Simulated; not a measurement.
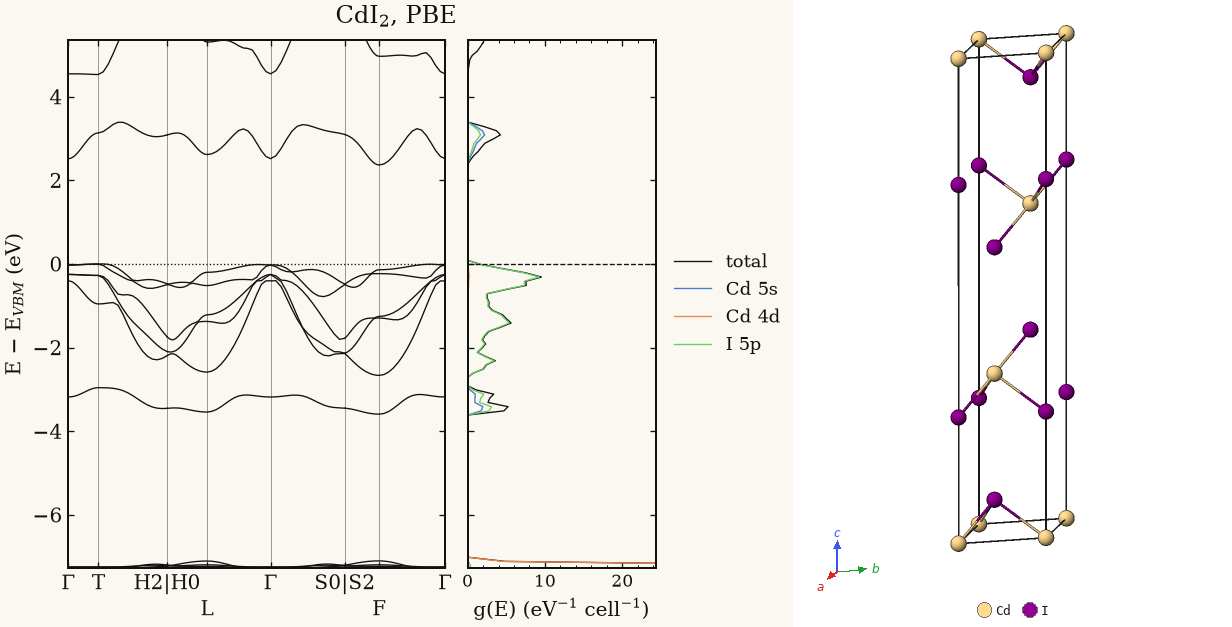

Band structure and density of states, beside the structure. Energies are counted from the top of the valence band. The partial curves are projected on Löwdin-orthogonalised atomic shells.

System: CdI₂, space group R-3m (No. 166), 3 atoms in the cell.

Computed with an electronic-structure code: DFT PBE, scalar-relativistic, plane waves, PAW, no spin polarisation, 6×6×6 k mesh, 420 eV cutoff, Gaussian smearing of 0.02 eV.

### Is there a gap? Give its size, its kind and where the band edges lie.

A semiconductor. The gap along this path is 2.37 eV and indirect, from the valence-band top between T and H2 to the conduction-band bottom at F; the smallest direct gap is 2.51 eV, at F.

### How much do the top valence band and the lowest conduction band disperse along the path?

The top valence band spans 0.5 eV and the lowest conduction band 1.0 eV.

### How wide is the upper valence band?

The upper group of valence states starts about 3.5 eV under the valence-band top, with a gap beneath it; it holds about 12 electrons a cell.

The structure is an invented one, so it need not be a known or stable phase. Spin-orbit coupling is left out, which matters for I.

The PBE single point behind this (3 atoms in its input) took 36 s on one thread of Intel Xeon Platinum 8488C (Sapphire Rapids), with a peak memory of 0.58 GiB. The command was `dft run input.yaml --threads 1 --pin off --max-ram 2560MiB --backend cpu --events-out ev --progress --plain --runs-dir out`. The host was shared with other jobs. The program was a development build.
